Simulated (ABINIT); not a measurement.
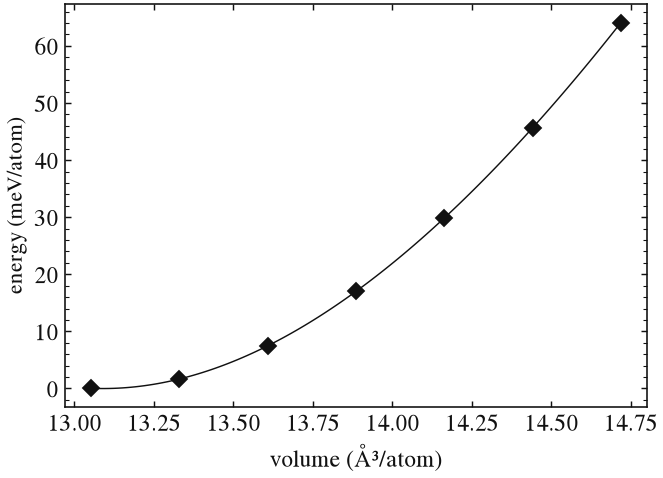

Plotted: energy against volume for CaO, space group Fm-3m (No. 225).

The given structure:
```cif
data_structure
_symmetry_space_group_name_H-M 'P 1'
_symmetry_Int_Tables_number 1
_cell_length_a 3.3991
_cell_length_b 3.3991
_cell_length_c 3.3991
_cell_angle_alpha 60.000
_cell_angle_beta 60.000
_cell_angle_gamma 60.000
_cell_volume 27.77
loop_
_atom_site_label
_atom_site_type_symbol
_atom_site_fract_x
_atom_site_fract_y
_atom_site_fract_z
_atom_site_occupancy
Ca1 Ca 0.00000 0.00000 0.00000 1
O1 O 0.50000 0.50000 0.50000 1
```

How it was computed, with ABINIT 10.8.3: plane-wave DFT, no spin polarisation; energies at scaled volumes of the given cell, shape and fractions fixed, counted from the fit's minimum, third-order Birch-Murnaghan fit. Level: BP86 with D3(BJ).

k mesh 10×10×10; occupations Fermi–Dirac; smearing width 0.05 eV; potentials JTH PAW PBE v2.0; wave cutoff 625.9 eV; program settings ecut fine grid 1224.51 eV.

From this curve and the settings, what does the calculation give for the pressure at the same points?

The pressure falls from 0.17 GPa at volume 13.05 Å³/atom to −11.47 GPa at 14.72 Å³/atom, and changes sign near 13.07 Å³/atom.

```csv
volume (Å³/atom),pressure (GPa)
13.05,0.17
13.33,-2.36
13.61,-4.62
13.89,-6.64
14.16,-8.43
14.44,-10.04
14.72,-11.47
```

Note: the fit and the printed pressures don't fully agree, or the minimum lies near the end of the range; pressures at fixed basis lie under the slope of the energies.

Cost: the BP86+D3(BJ) equation of state behind this (2 atoms in its input) took 1.9 min of wall time on one thread of Intel Xeon Platinum 8488C (Sapphire Rapids). Launch command: `abinit run.abi > log 2>&1`. The host was shared, so the time is rough.
